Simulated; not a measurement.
**Geometry relaxation of ZnO (part 1 of 2)**

- system: ZnO (P6₃mc, 4 atoms in the cell)
- method: DFT PBE, scalar-relativistic, plane waves, PAW, no spin polarisation

The structure derives from an entry of the Crystallography Open Database. It belongs to a series of runs on one base structure; here: relaxed at 3 GPa. Figures and captions count atoms from 1; the log counts them from 0 in places.

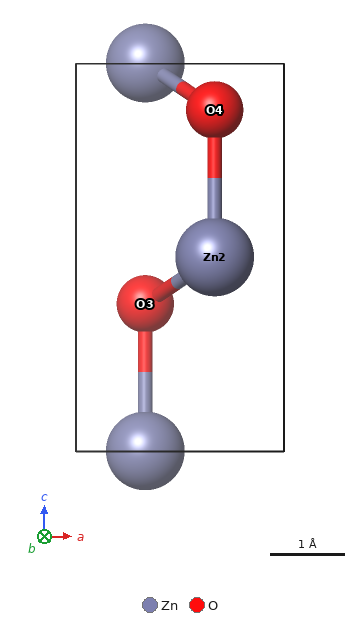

Fig. 1: The starting structure (ball-and-stick view of the cell of the calculation, along the b axis; atoms are numbered from 1 in the order of the input).

Input:
```yaml
crystal:
  lattice:
    - [3.2794671159, 0.0, 0.0]
    - [-1.6397335579, 2.8401018333, 0.0]
    - [0.0, 0.0, 5.293726503]
  atoms:
    - { symbol: Zn, position: [0.3333333333, 0.6666666667, 0.0015128026] }
    - { symbol: Zn, position: [0.6666666667, 0.3333333333, 0.5015128026] }
    - { symbol: O, position: [0.3333333333, 0.6666666667, 0.3805871974] }
    - { symbol: O, position: [0.6666666667, 0.3333333333, 0.8805871974] }
basis:
  ecutwfc: 420
kpoints:
  mp_grid: { grid: [12, 12, 6] }
hamiltonian:
  xc: pbe
scf:
  occupations: { method: fixed }
output:
  forces: true
  stress: true
  eigenvalues: true
relax:
  adjacent_minimum: "off"
  f_tol: 0.001
  max_steps: 60
  cell: { stress_tol: 0.02, p_target: 3.0 }
```

Run on 1 thread of Intel Xeon (Sapphire Rapids), 32 GiB of memory available, shared host.

Launched with:
```bash
dft run input.yaml --threads 1 --pin off --max-ram 3072MiB --backend cpu --events-out ev --progress --plain --runs-dir out
```

Output:
```
Engine: dft, x86_64-unknown-linux-gnu
Pseudopotentials: kind: paw
Pseudopotential: Zn, paw, valence charge 12, recommended cutoff 420 eV (normal), Zn.paw
Pseudopotential: O, paw, valence charge 6, recommended cutoff 420 eV (normal), O.paw
Functional definition: PBE
  parameter kappa = 0.804
  parameter beta = 0.06672455060314922
  exchange = pbe_x(kappa = kappa, mu = beta*pi^2/3)
  correlation = pbe_c(beta = beta)
Crystal: 4 atoms, lattice volume = 49.306 Å³
Basis set: ecut = 420 eV, 989 PW (Γ), exchange–correlation on 48×48×72 points (8 copies of the dense FFT grid, shifted against one another)
Bands: 22, of which v1, the nominal top of the filled ones, is band 18 counted from 1 (17 counted from 0)
Symmetry: 12 space group operations
Space group: P63mc (ITA 186), of the structure as read, at distance tolerance 3.7e-5 Å
k-points: 76 of 864 (time reversal used)
Non-local potential: Zn, projectors of the file, l = 0: 2, l = 1: 2, l = 2: 3, l = 3: 1
Non-local potential: O, projectors of the file, l = 0: 2, l = 1: 2, l = 2: 1
PAW form: soft (Blöchl's): semilocal exchange-correlation on the pseudo side does not see the compensation charge
PAW one-centre angular grid: Zn, 590 points (default); XC on 64 Gauss nodes
PAW one-centre angular grid: O, 110 points (default); XC on 64 Gauss nodes
Initial density: superposition of atomic densities (neutral atoms: chi_scale 0, normalization atom), corrected by the library's trained network
Initial wavefunctions: pseudopotential atomic-orbital guess
Functional: x = pbe(κ = 0.804, μ = 0.2195149727645171), c = pbe(β = 0.06672455060314922)
SCF iter   1: F=—  HF=-7773.691571 eV  |F-HF|=—  |Δ(HF+E_count)|=         —  Δρ=6.18e-4  dr2=6.48e-5  ethr=1.77e-3  ⟨swp⟩=4.9  Hψ=6518  notcnv=0  defer=145
preconditioner: auto → Resta (q_TF=auto, 2.589 Å⁻¹)  ε∞=7.5  [insulator: Δε(μ)=0.743 eV  Ē_g=12.459 eV  n_scr=22 (ndim 8)  ℏωp=31.7 eV  f_vac=0.043  ε∞_Penn≈7.5]
SCF iter   2: F=—  HF=-7773.693026 eV  |F-HF|=—  |Δ(HF+E_count)|=   1.45e-3  Δρ=4.12e-4  dr2=2.85e-5  ethr=1.80e-7  ⟨swp⟩=3.1  Hψ=4694  notcnv=0  defer=152
SCF iter   3: F=—  HF=-7773.693097 eV  |F-HF|=—  |Δ(HF+E_count)|=   7.10e-5  Δρ=2.36e-4  dr2=1.19e-5  ethr=7.93e-8  ⟨swp⟩=2.0  Hψ=2888  notcnv=0  defer=152
SCF iter   4: F=—  HF=-7773.693135 eV  |F-HF|=—  |Δ(HF+E_count)|=   3.78e-5  Δρ=9.26e-5  dr2=1.99e-6  ethr=3.31e-8  ⟨swp⟩=2.0  Hψ=2715  notcnv=0  defer=152
SCF iter   5: F=—  HF=-7773.693144 eV  |F-HF|=—  |Δ(HF+E_count)|=   8.81e-6  Δρ=2.52e-5  dr2=1.57e-7  ethr=5.52e-9  ⟨swp⟩=2.0  Hψ=2970  notcnv=0  defer=152
SCF iter   6: F=-7773.693144 eV  HF=-7773.693144 eV  |F-HF|=1.12e-8  |Δ(HF+E_count)|=   7.02e-7  Δρ=1.37e-5  dr2=6.90e-8  ethr=2.78e-10  ⟨swp⟩=7.5  Hψ=8259  notcnv=0
SCF 1 converged in 6 iterations: F = -7773.693144 eV  dr2 = 6.90e-8
  greatest PAW one-centre occupation: 0.987 electrons in one spin orbital (limit 2), on the Zn atom at site 0 (counted from 0), in its partial waves of l = 2
relax step   1: F+E_penalty+E_count = -7773.69314424 eV  Δ(F+E_penalty+E_count) = +0.000e0 eV  max|allowed force component| = 1.053e-5 eV/Å  Δτ_max = 0.0000 Å  P = +0.002 GPa  Ω = 49.306 Å³  (6 SCF iters, dr2 threshold 1.00e-7 eV, accepted)
Crystal: 4 atoms, lattice volume = 48.721 Å³
Basis set: ecut = 420 eV, 965 PW (Γ), exchange–correlation on 48×48×72 points (8 copies of the dense FFT grid, shifted against one another)
Initial density: handed on by an earlier stage of this run
Initial wavefunctions: those handed on with the density
iter 1 solved again at ethr=1.88e-6 eV; its pass at ethr=3.10e-3 eV (dr2=6.78e-4 eV) is discarded
SCF iter   1: F=—  HF=-7773.692860 eV  |F-HF|=—  |Δ(HF+E_count)|=         —  Δρ=1.17e-3  dr2=5.84e-4  ethr=1.88e-6  ⟨swp⟩=2.0  Hψ=7773  notcnv=0  defer=140
preconditioner: auto → Resta (q_TF=auto, 2.594 Å⁻¹)  ε∞=7.5  [insulator: Δε(μ)=0.774 eV  Ē_g=12.547 eV  n_scr=22 (ndim 8)  ℏωp=31.9 eV  f_vac=0.037  ε∞_Penn≈7.5]
SCF iter   2: F=—  HF=-7773.692703 eV  |F-HF|=—  |Δ(HF+E_count)|=   1.57e-4  Δρ=3.56e-4  dr2=5.25e-5  ethr=1.62e-6  ⟨swp⟩=2.0  Hψ=3036  notcnv=0  defer=147
SCF iter   3: F=—  HF=-7773.692741 eV  |F-HF|=—  |Δ(HF+E_count)|=   3.79e-5  Δρ=2.22e-4  dr2=3.07e-5  ethr=1.46e-7  ⟨swp⟩=2.5  Hψ=2935  notcnv=0
SCF iter   4: F=—  HF=-7773.692747 eV  |F-HF|=—  |Δ(HF+E_count)|=   5.82e-6  Δρ=1.53e-4  dr2=7.81e-6  ethr=8.52e-8  ⟨swp⟩=2.1  Hψ=2858  notcnv=0
SCF iter   5: F=—  HF=-7773.692748 eV  |F-HF|=—  |Δ(HF+E_count)|=   6.28e-7  Δρ=4.58e-5  dr2=6.67e-7  ethr=2.17e-8  ⟨swp⟩=2.0  Hψ=2888  notcnv=0
SCF iter   6: F=-7773.692748 eV  HF=-7773.692748 eV  |F-HF|=6.80e-8  |Δ(HF+E_count)|=   8.89e-7  Δρ=7.72e-6  dr2=2.70e-8  ethr=1.11e-9  ⟨swp⟩=6.1  Hψ=7751  notcnv=0
SCF 2 converged in 6 iterations: F = -7773.692748 eV  dr2 = 2.70e-8
  greatest PAW one-centre occupation: 0.987 electrons in one spin orbital (limit 2), on the Zn atom at site 1 (counted from 0), in its partial waves of l = 2
relax step   2: F+E_penalty+E_count = -7773.69274847 eV  Δ(F+E_penalty+E_count) = +3.958e-4 eV  max|allowed force component| = 2.173e-4 eV/Å  Δτ_max = 0.0003 Å  P = +1.652 GPa  Ω = 48.721 Å³  energy of the carried Pulay correction = +2.595e-3 eV  (6 SCF iters, dr2 threshold 4.00e-7 eV, accepted)
Crystal: 4 atoms, lattice volume = 48.254 Å³
iter 1 solved again at ethr=1.27e-6 eV; its pass at ethr=3.10e-3 eV (dr2=4.56e-4 eV) is discarded
SCF iter   1: F=—  HF=-7773.688070 eV  |F-HF|=—  |Δ(HF+E_count)|=         —  Δρ=9.68e-4  dr2=3.95e-4  ethr=1.27e-6  ⟨swp⟩=2.0  Hψ=7768  notcnv=0  defer=145
preconditioner: auto → Resta (q_TF=auto, 2.598 Å⁻¹)  ε∞=7.5  [insulator: Δε(μ)=0.786 eV  Ē_g=12.610 eV  n_scr=22 (ndim 8)  ℏωp=32.1 eV  f_vac=0.034  ε∞_Penn≈7.5]
SCF iter   2: F=—  HF=-7773.688014 eV  |F-HF|=—  |Δ(HF+E_count)|=   5.59e-5  Δρ=2.85e-4  dr2=3.51e-5  ethr=1.10e-6  ⟨swp⟩=2.0  Hψ=3011  notcnv=0  defer=145
SCF iter   3: F=—  HF=-7773.688012 eV  |F-HF|=—  |Δ(HF+E_count)|=   1.87e-6  Δρ=1.80e-4  dr2=2.02e-5  ethr=9.75e-8  ⟨swp⟩=2.9  Hψ=3192  notcnv=0  defer=136
SCF iter   4: F=—  HF=-7773.688016 eV  |F-HF|=—  |Δ(HF+E_count)|=   4.37e-6  Δρ=1.27e-4  dr2=5.33e-6  ethr=5.60e-8  ⟨swp⟩=2.0  Hψ=2880  notcnv=0  defer=145
SCF iter   5: F=—  HF=-7773.688017 eV  |F-HF|=—  |Δ(HF+E_count)|=   4.65e-7  Δρ=3.66e-5  dr2=4.32e-7  ethr=1.48e-8  ⟨swp⟩=2.0  Hψ=2888  notcnv=0  defer=145
SCF iter   6: F=-7773.688017 eV  HF=-7773.688017 eV  |F-HF|=4.49e-8  |Δ(HF+E_count)|=   5.98e-7  Δρ=6.15e-6  dr2=1.69e-8  ethr=1.11e-9  ⟨swp⟩=6.4  Hψ=7759  notcnv=0
SCF 3 converged in 6 iterations: F = -7773.688017 eV  dr2 = 1.69e-8
relax step   3: F+E_penalty+E_count = -7773.68801746 eV  Δ(F+E_penalty+E_count) = +4.731e-3 eV  max|allowed force component| = 1.409e-3 eV/Å  Δτ_max = 0.0001 Å  P = +3.043 GPa  Ω = 48.254 Å³  energy of the carried Pulay correction = +4.688e-3 eV  (6 SCF iters, dr2 threshold 4.00e-7 eV, accepted)
Crystal: 4 atoms, lattice volume = 48.268 Å³
iter 1 solved again at ethr=1.84e-9 eV; its pass at ethr=3.10e-3 eV (dr2=6.61e-7 eV) is discarded
SCF iter   1: F=—  HF=-7773.688177 eV  |F-HF|=—  |Δ(HF+E_count)|=         —  Δρ=4.52e-5  dr2=5.87e-7  ethr=1.84e-9  ⟨swp⟩=2.4  Hψ=7743  notcnv=0
preconditioner: auto → Resta (q_TF=auto, 2.598 Å⁻¹)  ε∞=7.5  [insulator: Δε(μ)=0.775 eV  Ē_g=12.599 eV  n_scr=22 (ndim 8)  ℏωp=32.1 eV  f_vac=0.037  ε∞_Penn≈7.5]
SCF iter   2: F=—  HF=-7773.688224 eV  |F-HF|=—  |Δ(HF+E_count)|=   4.69e-5  Δρ=1.85e-5  dr2=6.02e-8  ethr=1.63e-9  ⟨swp⟩=2.0  Hψ=3040  notcnv=0
SCF iter   3: F=—  HF=-7773.688224 eV  |F-HF|=—  |Δ(HF+E_count)|=   3.32e-9  Δρ=9.09e-6  dr2=1.96e-8  ethr=2.61e-11  ⟨swp⟩=6.3  Hψ=7778  notcnv=0
SCF iter   4: F=-7773.688224 eV  HF=-7773.688224 eV  |F-HF|=3.50e-9  |Δ(HF+E_count)|=   6.93e-9  Δρ=3.99e-6  dr2=4.33e-9  ethr=2.61e-11  ⟨swp⟩=4.1  Hψ=6114  notcnv=0
SCF 4 converged in 4 iterations: F = -7773.688224 eV  dr2 = 4.33e-9
relax step   4: F+E_penalty+E_count = -7773.68822369 eV  Δ(F+E_penalty+E_count) = -2.062e-4 eV  max|allowed force component| = 1.596e-3 eV/Å  Δτ_max = 0.0001 Å  P = +2.999 GPa  Ω = 48.268 Å³  energy of the carried Pulay correction = +4.624e-3 eV  (4 SCF iters, dr2 threshold 9.38e-9 eV, accepted)
iter 1 solved again at ethr=9.77e-9 eV; its pass at ethr=3.10e-3 eV (dr2=3.52e-6 eV) is discarded
SCF iter   1: F=—  HF=-7773.688170 eV  |F-HF|=—  |Δ(HF+E_count)|=         —  Δρ=1.33e-4  dr2=3.57e-6  ethr=9.77e-9  ⟨swp⟩=2.0  Hψ=7600  notcnv=0
SCF iter   2: F=—  HF=-7773.688217 eV  |F-HF|=—  |Δ(HF+E_count)|=   4.72e-5  Δρ=6.49e-5  dr2=8.58e-7  ethr=9.77e-9  ⟨swp⟩=2.0  Hψ=2976  notcnv=0
SCF iter   3: F=—  HF=-7773.688217 eV  |F-HF|=—  |Δ(HF+E_count)|=   2.53e-7  Δρ=1.06e-5  dr2=4.16e-8  ethr=2.38e-9  ⟨swp⟩=2.0  Hψ=2820  notcnv=0
SCF iter   4: F=—  HF=-7773.688217 eV  |F-HF|=—  |Δ(HF+E_count)|=   8.00e-9  Δρ=5.19e-6  dr2=1.07e-8  ethr=1.16e-10  ⟨swp⟩=2.0  Hψ=3014  notcnv=0
SCF iter   5: F=—  HF=-7773.688217 eV  |F-HF|=—  |Δ(HF+E_count)|=   1.69e-9  Δρ=1.59e-6  dr2=1.01e-9  ethr=2.98e-11  ⟨swp⟩=2.9  Hψ=2969  notcnv=0
SCF iter   6: F=—  HF=-7773.688217 eV  |F-HF|=—  |Δ(HF+E_count)|=  4.93e-10  Δρ=1.01e-6  dr2=3.26e-10  ethr=1.00e-12  ⟨swp⟩=7.0  Hψ=8516  notcnv=0
SCF iter   7: F=-7773.688217 eV  HF=-7773.688217 eV  |F-HF|=2.36e-11  |Δ(HF+E_count)|=  1.10e-10  Δρ=4.66e-7  dr2=6.38e-11  ethr=1.00e-12  ⟨swp⟩=4.8  Hψ=6677  notcnv=0
SCF 5 converged in 7 iterations: F = -7773.688217 eV  dr2 = 6.38e-11
relax step   5: F+E_penalty+E_count = -7773.68821710 eV  Δ(F+E_penalty+E_count) = +6.594e-6 eV  max|allowed force component| = 3.086e-3 eV/Å  Δτ_max = 0.0006 Å  P = +3.000 GPa  Ω = 48.268 Å³  energy of the carried Pulay correction = +4.625e-3 eV  (7 SCF iters, dr2 threshold 1.59e-10 eV, rejected (line search))
iter 1 solved again at ethr=4.04e-9 eV; its pass at ethr=3.10e-3 eV (dr2=1.45e-6 eV) is discarded
SCF iter   1: F=—  HF=-7773.688173 eV  |F-HF|=—  |Δ(HF+E_count)|=         —  Δρ=8.72e-5  dr2=1.47e-6  ethr=4.04e-9  ⟨swp⟩=2.7  Hψ=7521  notcnv=0
preconditioner: auto → Resta (q_TF=auto, 2.598 Å⁻¹)  ε∞=7.5  [insulator: Δε(μ)=0.776 eV  Ē_g=12.599 eV  n_scr=22 (ndim 8)  ℏωp=32.1 eV  f_vac=0.037  ε∞_Penn≈7.5]
SCF iter   2: F=—  HF=-7773.688220 eV  |F-HF|=—  |Δ(HF+E_count)|=   4.70e-5  Δρ=4.21e-5  dr2=3.75e-7  ethr=4.04e-9  ⟨swp⟩=2.0  Hψ=2988  notcnv=0
SCF iter   3: F=—  HF=-7773.688220 eV  |F-HF|=—  |Δ(HF+E_count)|=   1.06e-7  Δρ=7.31e-6  dr2=1.85e-8  ethr=1.04e-9  ⟨swp⟩=2.0  Hψ=2827  notcnv=0
SCF iter   4: F=—  HF=-7773.688220 eV  |F-HF|=—  |Δ(HF+E_count)|=   2.27e-9  Δρ=3.48e-6  dr2=4.55e-9  ethr=5.15e-11  ⟨swp⟩=2.0  Hψ=3034  notcnv=0
SCF iter   5: F=—  HF=-7773.688220 eV  |F-HF|=—  |Δ(HF+E_count)|=  2.36e-10  Δρ=1.04e-6  dr2=5.47e-10  ethr=1.26e-11  ⟨swp⟩=2.2  Hψ=2895  notcnv=0
SCF iter   6: F=—  HF=-7773.688220 eV  |F-HF|=—  |Δ(HF+E_count)|=  2.33e-10  Δρ=6.58e-7  dr2=1.36e-10  ethr=1.52e-12  ⟨swp⟩=2.0  Hψ=2888  notcnv=0
SCF iter   7: F=—  HF=-7773.688220 eV  |F-HF|=—  |Δ(HF+E_count)|=  3.55e-11  Δρ=2.41e-7  dr2=2.05e-11  ethr=1.00e-12  ⟨swp⟩=2.0  Hψ=2888  notcnv=0
SCF iter   8: F=-7773.688220 eV  HF=-7773.688220 eV  |F-HF|=0.00e0  |Δ(HF+E_count)|=  1.09e-11  Δρ=6.49e-8  dr2=1.76e-12  ethr=1.00e-12  ⟨swp⟩=7.2  Hψ=8908  notcnv=0
SCF 6 converged in 8 iterations: F = -7773.688220 eV  dr2 = 1.76e-12
relax step   6: F+E_penalty+E_count = -7773.68821971 eV  Δ(F+E_penalty+E_count) = +3.988e-6 eV  max|allowed force component| = 2.925e-4 eV/Å  Δτ_max = 0.0002 Å  P = +3.000 GPa  Ω = 48.268 Å³  energy of the carried Pulay correction = +4.625e-3 eV  (8 SCF iters, accepted)
Initial wavefunctions: pseudopotential atomic-orbital guess (no wavefunctions were taken with the density)
iter 1 solved again at ethr=1.25e-7 eV; its pass at ethr=3.10e-3 eV (dr2=4.49e-5 eV) is discarded
SCF iter   1: F=—  HF=-7773.683947 eV  |F-HF|=—  |Δ(HF+E_count)|=         —  Δρ=1.79e-4  dr2=2.50e-6  ethr=1.25e-7  ⟨swp⟩=3.0  Hψ=11102  notcnv=0  defer=152
SCF iter   2: F=—  HF=-7773.683995 eV  |F-HF|=—  |Δ(HF+E_count)|=   4.77e-5  Δρ=1.10e-4  dr2=1.98e-6  ethr=6.93e-9  ⟨swp⟩=2.0  Hψ=3040  notcnv=0  defer=30
SCF iter   3: F=—  HF=-7773.683995 eV  |F-HF|=—  |Δ(HF+E_count)|=   7.50e-7  Δρ=4.15e-5  dr2=1.55e-7  ethr=5.51e-9  ⟨swp⟩=2.8  Hψ=3189  notcnv=0  defer=30
SCF iter   4: F=—  HF=-7773.683996 eV  |F-HF|=—  |Δ(HF+E_count)|=   1.28e-7  Δρ=7.26e-6  dr2=1.78e-8  ethr=4.31e-10  ⟨swp⟩=2.0  Hψ=3040  notcnv=0  defer=30
SCF iter   5: F=—  HF=-7773.683996 eV  |F-HF|=—  |Δ(HF+E_count)|=   4.17e-9  Δρ=2.13e-6  dr2=6.03e-10  ethr=4.93e-11  ⟨swp⟩=2.0  Hψ=2893  notcnv=0  defer=30
SCF iter   6: F=—  HF=-7773.683996 eV  |F-HF|=—  |Δ(HF+E_count)|=   3.33e-9  Δρ=8.69e-7  dr2=1.23e-10  ethr=1.67e-12  ⟨swp⟩=2.0  Hψ=2917  notcnv=0  defer=30
SCF iter   7: F=-7773.683996 eV  HF=-7773.683996 eV  |F-HF|=1.82e-12  |Δ(HF+E_count)|=  1.08e-10  Δρ=9.16e-8  dr2=3.11e-12  ethr=1.00e-12  ⟨swp⟩=6.6  Hψ=10161  notcnv=0
SCF 7 converged in 7 iterations: F = -7773.683996 eV  dr2 = 3.11e-12
relax step   7: F+E_penalty+E_count = -7773.68399557 eV  Δ(F+E_penalty+E_count) = +4.224e-3 eV  max|allowed force component| = 2.736e-4 eV/Å  Δτ_max = 0.0000 Å  P = +2.875 GPa  Ω = 48.268 Å³  stress off target by 1.27e-1 GPa  SCF on the basis re-selected at this cell (its energy is not comparable with the rows above)  (7 SCF iters)
basis re-selected at this cell: Δ(F+E_penalty+E_count) = +4.224e-3 eV, ΔP = -0.125 GPa vs the last step (what re-selecting the basis moved, of the pressure what is left beyond the Pulay correction that the steps carried, after the strain that the cell walked since its last selection, with what the two solves' SCF thresholds leave and, on support functions, any second-order correction that the steps lacked; it is no measure of the basis error at this ecutwfc). This SCF's stress stands 1.27e-1 GPa from its target on what of the cell is left free (relax.cell.stress_tol is 2.00e-2 GPa) and its largest allowed force component is 2.74e-4 eV/Å (relax.f_tol is 1.00e-3 eV/Å): not within both, so this SCF does not close the relaxation
Crystal: 4 atoms, lattice volume = 48.226 Å³
iter 1 solved again at ethr=1.01e-8 eV; its pass at ethr=3.10e-3 eV (dr2=3.65e-6 eV) is discarded
```

Run time: the PBE cell relaxation behind this (4 atoms in its input) took 49 s on one thread of Intel Xeon Platinum 8488C (Sapphire Rapids). The machine was shared, so the time is rough. The program was a development build.
